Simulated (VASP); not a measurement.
# The easy axis of TiCo, part 2 of 3

Which way do the moments of TiCo point? The start is a computed cell from the Materials Project.

VASP 6.6.1, plane waves and PAW; the level of theory is named at each step.

Still holding for the runs below: The k-mesh is coarse for a metal.

So far: Starting point; Collinear ground state.

### Step 3. Spin-orbit coupling, axis 0×0×1

This step: LDA, DFT+U (Co d 6 eV), spin-orbit coupling, spin-polarised from a ferrimagnetic start; plane waves and PAW (Co, Ti) (VASP 6.6.1).

SAXIS turns the moments; symmetry is off, so that every direction uses the same k-points.

INCAR

```
SYSTEM = TiCo
PREC = Accurate
ENCUT = 350
EDIFF = 1E-08
NELM = 150
ISMEAR = 0
SIGMA = 0.1
LREAL = .FALSE.
ALGO = Normal
GGA = CA
LNONCOLLINEAR = .TRUE.
MAGMOM = 0 0 1.743 0 0 -0.516
NBANDS = 30
GGA_COMPAT = .FALSE.
LASPH = .TRUE.
LSORBIT = .TRUE.
LORBMOM = .TRUE.
ISYM = -1
LDAU = .TRUE.
LDAUTYPE = 2
LDAUL = 2 -1
LDAUU = 6 0
LDAUJ = 0 0
LDAUPRINT = 1
LMAXMIX = 4
LORBIT = 11
LWAVE = .FALSE.
LCHARG = .FALSE.
KPAR = 2
AMIX = 0.2
BMIX = 1E-04
AMIX_MAG = 0.8
BMIX_MAG = 1E-04
SAXIS = 0 0 1
ICHARG = 11
ISIF = 0
```

POSCAR

```
TiCo
1.0
    2.9861109900      0.0000000000      0.0000000000
    0.0000000000      2.9861109900      0.0000000000
    0.0000000000      0.0000000000      2.9861109900
Co Ti
1 1
Direct
    0.5000000000      0.5000000000      0.5000000000
    0.0000000000      0.0000000000      0.0000000000
```

KPOINTS

```
Automatic mesh
0
Gamma
9 9 9
0 0 0
```

PAW data sets: Co and Ti (LDA family, release 64).

The run starts from files that an earlier step left in the folder.

Command:

```console
$ mpirun -np 2 vasp_ncl
```

What it wrote:

```text
[banner, memory and clock lines left out]
running    2 mpi-ranks, on    1 nodes
 distrk:  each k-point on    1 cores,    2 groups
 distr:  one band on    1 cores,    1 groups

 POSCAR found type information on POSCAR CoTi
 POSCAR found :  2 types and       2 ions
 LDA part: xc-table for (Slater(with rela. corr.)+CA(PZ))
 , standard interpolation
 POSCAR, INCAR and KPOINTS ok, starting setup
 FFT: planning ... GRIDC
 FFT: planning ... GRID_SOFT
 FFT: planning ... GRID
 WAVECAR not read
 charge density read from file: CHGCAR, TiCo
magnetization read from file: component  1
 WARNING: random wavefunctions but no delay for mixing, default for NELMDL
 entering main loop
       N       E                     dE             d eps       ncg     rms          rms(c)
DAV:   1     0.579773896978E+02    0.57977E+02   -0.41193E+03 46860   0.722E+02
DAV:   2    -0.891350304788E+01   -0.66891E+02   -0.60974E+02 44064   0.171E+02
DAV:   3    -0.130323327795E+02   -0.41188E+01   -0.40136E+01 49482   0.583E+01
DAV:   4    -0.130782970884E+02   -0.45964E-01   -0.45946E-01 50418   0.605E+00
DAV:   5    -0.130796095089E+02   -0.13124E-02   -0.13124E-02 56072   0.864E-01
DAV:   6    -0.130796784475E+02   -0.68939E-04   -0.68939E-04 59896   0.159E-01
DAV:   7    -0.130796789434E+02   -0.49586E-06   -0.49598E-06 56540   0.162E-02
DAV:   8    -0.130796789535E+02   -0.10092E-07   -0.95626E-08 55816   0.192E-03
DAV:   9    -0.130796789533E+02    0.19065E-09   -0.68330E-10 33104   0.211E-04
   1 F= -.13079679E+02 E0= -.13075721E+02  d E =-.791496E-02  mag=     0.0000     0.0000     1.2023
```

It took 3.5 min on 2 MPI ranks of AMD EPYC 7R43, shared host; peak memory 0.97 GiB; 6.9 min of CPU time.

Parts of OUTCAR (step 3):

```text
 Found    729 irreducible k-points:

   k-points           NKPTS =    729   k-points in BZ     NKDIM =    729   number of bands    NBANDS=     30

   NELECT =      13.0000    total number of electrons

atom =   1  type =  1  l = 2

 onsite density matrix

spin component  1

  0.9002  0.0000  0.0000 -0.0000 -0.0000      0.0000  0.0000  0.0000  0.0000  0.0000
  0.0000  0.9002  0.0000  0.0000  0.0000      0.0000  0.0000  0.0000  0.0000  0.0000
  0.0000  0.0000  0.9385 -0.0000  0.0000      0.0000  0.0000  0.0000  0.0000  0.0000
 -0.0000  0.0000 -0.0000  0.9002 -0.0000      0.0000  0.0000  0.0000  0.0000  0.0000
 -0.0000  0.0000  0.0000 -0.0000  0.9385      0.0000  0.0000  0.0000  0.0000  0.0000

spin component  2

  0.0000  0.0000  0.0000  0.0000  0.0000      0.0000  0.0000  0.0000  0.0000  0.0000
  0.0000  0.0000  0.0000  0.0000  0.0000      0.0000  0.0000  0.0000  0.0000  0.0000
  0.0000  0.0000  0.0000  0.0000  0.0000      0.0000  0.0000  0.0000  0.0000  0.0000
  0.0000  0.0000  0.0000  0.0000  0.0000      0.0000  0.0000  0.0000  0.0000  0.0000
  0.0000  0.0000  0.0000  0.0000  0.0000      0.0000  0.0000  0.0000  0.0000  0.0000

spin component  3

spin component  4

  0.8482  0.0000  0.0000 -0.0000  0.0000      0.0000  0.0000  0.0000  0.0000  0.0000
  0.0000  0.8482 -0.0000  0.0000 -0.0000      0.0000  0.0000  0.0000  0.0000  0.0000
  0.0000 -0.0000  0.1389  0.0000 -0.0000      0.0000  0.0000  0.0000  0.0000  0.0000
 -0.0000  0.0000  0.0000  0.8482  0.0000      0.0000  0.0000  0.0000  0.0000  0.0000
  0.0000 -0.0000 -0.0000  0.0000  0.1389      0.0000  0.0000  0.0000  0.0000  0.0000

 occupancies and eigenvectors

  o =  0.1389  v =  0.0000  0.0000  0.0000  0.0000  0.0000  0.0000 -0.0000  1.0000 -0.0000 -0.0000      0.0000  0.0000  0.0000  0.0000  0.0000  0.0000  0.0000  0.0000  0.0000  0.0000
  o =  0.1389  v =  0.0000  0.0000  0.0000  0.0000  0.0000  0.0000  0.0000 -0.0000 -0.0000 -1.0000      0.0000  0.0000  0.0000  0.0000  0.0000  0.0000  0.0000  0.0000  0.0000  0.0000
  o =  0.8482  v =  0.0000  0.0000  0.0000  0.0000  0.0000  1.0000  0.0000  0.0000  0.0000  0.0000      0.0000  0.0000  0.0000  0.0000  0.0000  0.0000  0.0000  0.0000  0.0000  0.0000
  o =  0.8482  v =  0.0000  0.0000  0.0000  0.0000  0.0000  0.0000  0.0453  0.0000 -0.9990  0.0000      0.0000  0.0000  0.0000  0.0000  0.0000  0.0000  0.0000  0.0000  0.0000  0.0000
  o =  0.8482  v =  0.0000  0.0000  0.0000  0.0000  0.0000  0.0000 -0.9990 -0.0000 -0.0453 -0.0000      0.0000  0.0000  0.0000  0.0000  0.0000  0.0000  0.0000  0.0000  0.0000  0.0000
  o =  0.9002  v =  1.0000  0.0000  0.0000  0.0000  0.0000  0.0000  0.0000  0.0000  0.0000  0.0000      0.0000  0.0000  0.0000  0.0000  0.0000  0.0000  0.0000  0.0000  0.0000  0.0000
  o =  0.9002  v =  0.0000  0.4343 -0.0000  0.9007 -0.0000  0.0000  0.0000  0.0000  0.0000  0.0000      0.0000  0.0000  0.0000  0.0000  0.0000  0.0000  0.0000  0.0000  0.0000  0.0000
  o =  0.9002  v =  0.0000  0.9007 -0.0000 -0.4343  0.0000  0.0000  0.0000  0.0000  0.0000  0.0000      0.0000  0.0000  0.0000  0.0000  0.0000  0.0000  0.0000  0.0000  0.0000  0.0000
  o =  0.9385  v =  0.0000  0.0000  1.0000 -0.0000  0.0000  0.0000  0.0000  0.0000  0.0000  0.0000      0.0000  0.0000  0.0000  0.0000  0.0000  0.0000  0.0000  0.0000  0.0000  0.0000
  o =  0.9385  v =  0.0000 -0.0000 -0.0000  0.0000  1.0000  0.0000  0.0000  0.0000  0.0000  0.0000      0.0000  0.0000  0.0000  0.0000  0.0000  0.0000  0.0000  0.0000  0.0000  0.0000

 E-fermi :   6.1292

 k-point     1 :       0.0000    0.0000    0.0000
  band No.  band energies     occupation
    ...
      8       3.7653      1.00000
      9       3.7773      1.00000
     10       3.7872      1.00000
     11       3.8333      1.00000
     12       3.8567      1.00000
     13       6.2772      0.01819
     14       6.2774      0.01805
     15       8.8347      0.00000
     16       8.8452      0.00000
     17       8.8621      0.00000
    ...

 k-point     2 :       0.1111    0.0000    0.0000
  band No.  band energies     occupation
    ...
      8       3.7851      1.00000
      9       3.7939      1.00000
     10       3.8757      1.00000
     11       3.8798      1.00000
     12       3.9002      1.00000
     13       6.2262      0.08513
     14       6.3125      0.00478
     15       8.5475      0.00000
     16       8.5476      0.00000
     17       8.6908      0.00000
    ...

 k-point     3 :       0.2222    0.0000    0.0000
  band No.  band energies     occupation
    ...
      9       3.7530      1.00000
     10       3.9627      1.00000
     11       4.0553      1.00000
     12       4.2484      1.00000
     13       6.0885      0.71765
     14       6.2872      0.01276
     15       7.9064      0.00000
     16       7.9064      0.00000
     17       8.0843      0.00000
     18       8.0844      0.00000
    ...

 k-point     4 :       0.3333    0.0000    0.0000
  band No.  band energies     occupation
    ...
     10       3.9747      1.00000
     11       4.0790      1.00000
     12       4.7753      1.00000
     13       5.7916      1.00000
     14       5.9157      0.99874
     15       7.3002      0.00000
     16       7.3003      0.00000
     17       7.5143      0.00000
     18       7.5143      0.00000
     19       7.6440      0.00000
    ...

 POSITION                                       TOTAL-FORCE (eV/Angst)
 -----------------------------------------------------------------------------------
      1.49306      1.49306      1.49306        -0.000009     -0.000000     -0.000000
      0.00000      0.00000      0.00000         0.000009      0.000000      0.000000
 -----------------------------------------------------------------------------------
    total drift:                                0.000000     -0.000000     -0.000000

  FREE ENERGIE OF THE ION-ELECTRON SYSTEM (eV)
  ---------------------------------------------------
  free  energy   TOTEN  =       -13.0796789533 eV

  energy  without entropy=      -13.0717639966  energy(sigma->0) =      -13.07572147

 orbital moment (x)

 # of ion     p       d       tot
 ----------------------------------------
  1         0.000  -0.000  -0.000
  2         0.000  -0.000  -0.000
 ----------------------------------------
            0.000  -0.000  -0.000

 orbital moment (y)

 # of ion     p       d       tot
 ----------------------------------------
  1        -0.000   0.000  -0.000
  2        -0.000   0.000   0.000
 ----------------------------------------
           -0.000   0.000  -0.000

 orbital moment (z)

 # of ion     p       d       tot
 ----------------------------------------
  1         0.000   0.035   0.035
  2         0.001   0.010   0.011
 ----------------------------------------
            0.002   0.045   0.047

 Spin-Orbit-Coupling matrix elements
 Ion:    1  E_soc:     -0.0104322
 Ion:    2  E_soc:     -0.0023716

 total charge
# of ion       s       p       d       tot
------------------------------------------
    1        0.545   0.470   7.371   8.386
    2        0.552   0.713   2.462   3.728
--------------------------------------------------
tot          1.097   1.183   9.833  12.113

 magnetization (x)
# of ion       s       p       d       tot
------------------------------------------
    1       -0.000  -0.000  -0.000  -0.000
    2        0.000  -0.000   0.000  -0.000
--------------------------------------------------
tot         -0.000  -0.000  -0.000  -0.000

 magnetization (y)
# of ion       s       p       d       tot
------------------------------------------
    1       -0.000   0.000   0.000  -0.000
    2        0.000  -0.000  -0.000  -0.000
--------------------------------------------------
tot         -0.000   0.000   0.000  -0.000

 magnetization (z)
# of ion       s       p       d       tot
------------------------------------------
    1        0.024  -0.036   1.755   1.743
    2       -0.012  -0.095  -0.410  -0.517
--------------------------------------------------
tot          0.012  -0.131   1.345   1.226

[... 4 parts as in an earlier step ...]

[... 4 further parts left out ...]
```

The magnetic state follows from one typed start and may not be the lowest. A U on the itinerant d states of such a compound is hard to justify; it moves the bands at the Fermi level.

Numbers from this step:

- electronic cycles: 9
- free energy (TOTEN): -13.08 eV
- energy at zero smearing: -13.08 eV
- moment of the cell, from the last line of the log: 0, 0, 1.202 μB

Orbital moment by atom:

```csv
atom,x (μB),y (μB),z (μB),size
Co1,0.0000,0.0000,0.0350,0.0350
Ti2,0.0000,0.0000,0.0110,0.0110
```

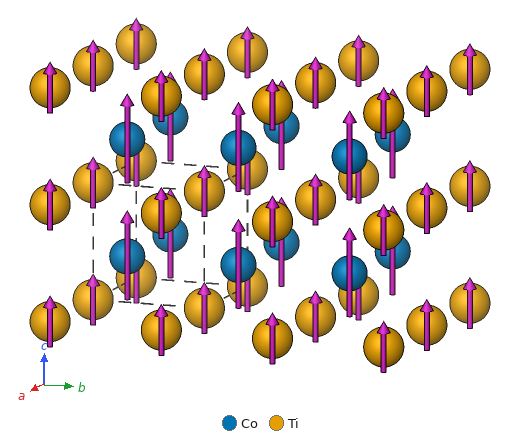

Orbital moment as arrows, the longest 0.035 μB. Each arrow also spans its atom, so small moments look longer than they are. 2×3×2 cells are drawn. Some periodic images of atoms are drawn too.

On-site spin-orbit energy by atom:

```
atom  on-site spin-orbit energy (eV)
 Co1                         -0.0104
 Ti2                         -0.0024
```

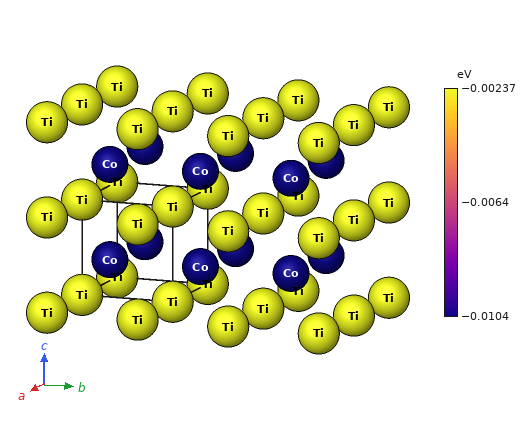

Atoms coloured by on-site spin-orbit energy. 2×3×2 cells are drawn. Some periodic images of atoms are drawn too.

Spin moments are printed in the frame of SAXIS, so no table in Cartesian axes is made from them.

Energy at zero smearing: -13.07572 eV.

### Step 4. Spin-orbit coupling, axis 1×0×0

INCAR: that of step 3 with these lines changed.

```diff
@@ -33,3 +33,3 @@
 BMIX_MAG = 1E-04
-SAXIS = 0 0 1
+SAXIS = 1 0 0
 ICHARG = 11
```

POSCAR is that of step 3.

KPOINTS is that of step 3.

The WAVECAR or CHGCAR of an earlier step is read.

Command:

```console
$ mpirun -np 2 vasp_ncl
```

What it wrote:

```text
[... set-up lines as in an earlier step ...]
 entering main loop
       N       E                     dE             d eps       ncg     rms          rms(c)
DAV:   1     0.579657642532E+02    0.57966E+02   -0.41195E+03 46868   0.722E+02
DAV:   2    -0.891471486002E+01   -0.66880E+02   -0.60965E+02 44070   0.171E+02
DAV:   3    -0.130323414247E+02   -0.41176E+01   -0.40125E+01 49542   0.583E+01
DAV:   4    -0.130783016043E+02   -0.45960E-01   -0.45942E-01 50408   0.605E+00
DAV:   5    -0.130796085690E+02   -0.13070E-02   -0.13069E-02 55992   0.863E-01
DAV:   6    -0.130796784427E+02   -0.69874E-04   -0.69873E-04 59986   0.160E-01
DAV:   7    -0.130796789367E+02   -0.49400E-06   -0.49364E-06 56308   0.163E-02
DAV:   8    -0.130796789456E+02   -0.88575E-08   -0.96920E-08 55876   0.194E-03
   1 F= -.13079679E+02 E0= -.13075721E+02  d E =-.791496E-02  mag=     0.0000     0.0000     1.2023
```

Wall time 1.9 min (2 MPI ranks); peak memory 0.97 GiB; 3.7 min of CPU time.

From OUTCAR (step 4):

```text
 Found    729 irreducible k-points:

   NELECT =      13.0000    total number of electrons

atom =   1  type =  1  l = 2

 onsite density matrix

spin component  1

spin component  2

spin component  3

spin component  4

 occupancies and eigenvectors

 E-fermi :   6.1292

 k-point     1 :       0.0000    0.0000    0.0000
  band No.  band energies     occupation
    ...
      8       3.7653      1.00000
      9       3.7773      1.00000
     10       3.7872      1.00000
     11       3.8334      1.00000
     12       3.8567      1.00000
     13       6.2772      0.01819
     14       6.2774      0.01805
     15       8.8347      0.00000
     16       8.8452      0.00000
     17       8.8621      0.00000
    ...

 k-point     2 :       0.1111    0.0000    0.0000
  band No.  band energies     occupation
    ...
      8       3.7665      1.00000
      9       3.8364      1.00000
     10       3.8463      1.00000
     11       3.8748      1.00000
     12       3.9107      1.00000
     13       6.2260      0.08551
     14       6.3126      0.00475
     15       8.5330      0.00000
     16       8.5659      0.00000
     17       8.6754      0.00000
    ...

 k-point     3 :       0.2222    0.0000    0.0000
  band No.  band energies     occupation
    ...
      9       3.7906      1.00000
     10       3.9539      1.00000
     11       4.0543      1.00000
     12       4.2500      1.00000
     13       6.0884      0.71841
     14       6.2873      0.01269
     15       7.8904      0.00000
     16       7.9260      0.00000
     17       8.0658      0.00000
     18       8.0995      0.00000
    ...

 k-point     4 :       0.3333    0.0000    0.0000
  band No.  band energies     occupation
    ...
     10       3.9741      1.00000
     11       4.0735      1.00000
     12       4.7758      1.00000
     13       5.7919      1.00000
     14       5.9156      0.99874
     15       7.2846      0.00000
     16       7.3186      0.00000
     17       7.4961      0.00000
     18       7.5297      0.00000
     19       7.6443      0.00000
    ...

 POSITION                                       TOTAL-FORCE (eV/Angst)
 -----------------------------------------------------------------------------------
      1.49306      1.49306      1.49306        -0.000009     -0.000000     -0.000000
      0.00000      0.00000      0.00000         0.000009      0.000000      0.000000
 -----------------------------------------------------------------------------------
    total drift:                               -0.000000     -0.000000     -0.000000

  FREE ENERGIE OF THE ION-ELECTRON SYSTEM (eV)
  ---------------------------------------------------
  free  energy   TOTEN  =       -13.0796789456 eV

  energy  without entropy=      -13.0717639889  energy(sigma->0) =      -13.07572147

 orbital moment (x)

 orbital moment (y)

 # of ion     p       d       tot
 ----------------------------------------
  1        -0.000  -0.000  -0.000
  2         0.000  -0.000  -0.000
 ----------------------------------------
            0.000  -0.000  -0.000

 orbital moment (z)

 # of ion     p       d       tot
 ----------------------------------------
  1         0.000   0.000   0.000
  2         0.000  -0.000   0.000
 ----------------------------------------
            0.000   0.000   0.000

 magnetization (x)
# of ion       s       p       d       tot
------------------------------------------
    1       -0.000  -0.000   0.000  -0.000
    2       -0.000  -0.000   0.000  -0.000
--------------------------------------------------
tot         -0.000  -0.000   0.000  -0.000

 magnetization (y)
# of ion       s       p       d       tot
------------------------------------------
    1       -0.000  -0.000   0.000  -0.000
    2       -0.000   0.000   0.000   0.000
--------------------------------------------------
tot         -0.000   0.000   0.000  -0.000

[... 15 parts as in an earlier step ...]

[... 2 further parts left out ...]
```

This step gave:

```yaml
electronic_cycles: 8
```

Orbital moment by atom:

```
atom  x (μB)  y (μB)  z (μB)    size
 Co1  0.0350  0.0000  0.0000  0.0350
 Ti2  0.0110  0.0000  0.0000  0.0110
```

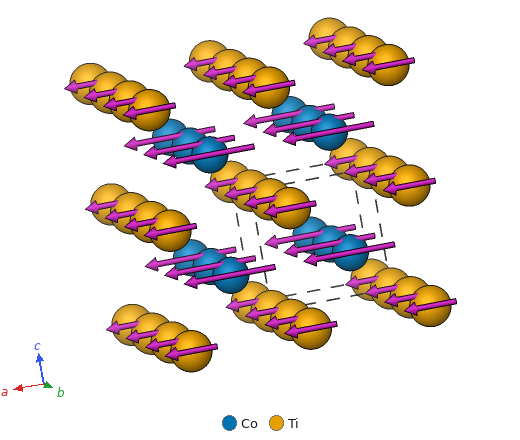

Orbital moment as arrows, the longest 0.035 μB. Each arrow also spans its atom, so small moments look longer than they are. 2×3×2 cells are drawn. Some periodic images of atoms are drawn too.

On-site spin-orbit energy by atom:

```csv
atom,on-site spin-orbit energy (eV)
Co1,-0.0104
Ti2,-0.0024
```

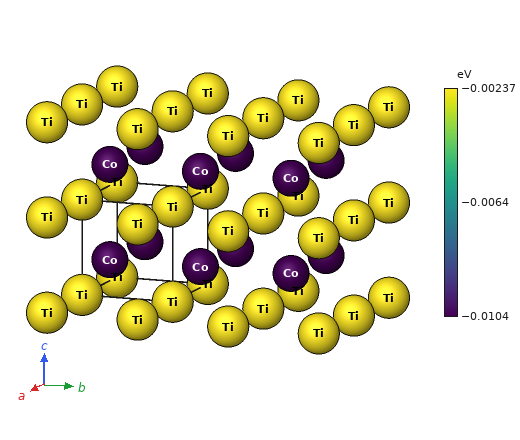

Atoms coloured by on-site spin-orbit energy. 2×3×2 cells are drawn. Some periodic images of atoms are drawn too.

Spin moments are printed in the frame of SAXIS, so no table in Cartesian axes is made from them.

Energy at zero smearing: -13.07572 eV.

### Step 5. Spin-orbit coupling, axis 1×1×0

INCAR: that of step 4 with these lines changed.

```diff
@@ -33,3 +33,3 @@
 BMIX_MAG = 1E-04
-SAXIS = 1 0 0
+SAXIS = 1 1 0
 ICHARG = 11
```

POSCAR is that of step 4.

KPOINTS is that of step 4.

The run starts from files that an earlier step left in the folder.

Command:

```console
$ mpirun -np 2 vasp_ncl
```

What it wrote:

```text
[... set-up lines as in an earlier step ...]
 entering main loop
       N       E                     dE             d eps       ncg     rms          rms(c)
DAV:   1     0.579669860661E+02    0.57967E+02   -0.41195E+03 46868   0.722E+02
DAV:   2    -0.891439048635E+01   -0.66881E+02   -0.60965E+02 44064   0.171E+02
DAV:   3    -0.130323526647E+02   -0.41180E+01   -0.40129E+01 49500   0.583E+01
DAV:   4    -0.130782962663E+02   -0.45944E-01   -0.45925E-01 50334   0.605E+00
DAV:   5    -0.130796084603E+02   -0.13122E-02   -0.13122E-02 56102   0.865E-01
DAV:   6    -0.130796784415E+02   -0.69981E-04   -0.69980E-04 59802   0.160E-01
DAV:   7    -0.130796789330E+02   -0.49151E-06   -0.49252E-06 56516   0.163E-02
DAV:   8    -0.130796789435E+02   -0.10432E-07   -0.96077E-08 55606   0.193E-03
DAV:   9    -0.130796789430E+02    0.51273E-09   -0.68764E-10 33206   0.212E-04
   1 F= -.13079679E+02 E0= -.13075721E+02  d E =-.791495E-02  mag=     0.0000     0.0000     1.2023
```

Elapsed: 2 min, on 2 MPI ranks; peak memory 0.96 GiB; 4 min of CPU time.

(Part 2 of 3 ends here.)

[Lines on the potential files, build, host, timing and source positions are cut from VASP's logs without a mark.]

[Logs are printed without paths, hosts, clocks, repeated set-up lines and the standing remarks that a program may print on its own settings, such as how far it seeks lower states.]

[Hosts, paths, dates, database ids (printed as entryN), source tags and the programs' standing remarks are cut or masked in the printed files.]

[Runs that stopped without an error message from VASP are left out.]

[In band tables of VASP the shares of atoms and orbitals are scaled to a sum of 1 inside the atoms' spheres.]
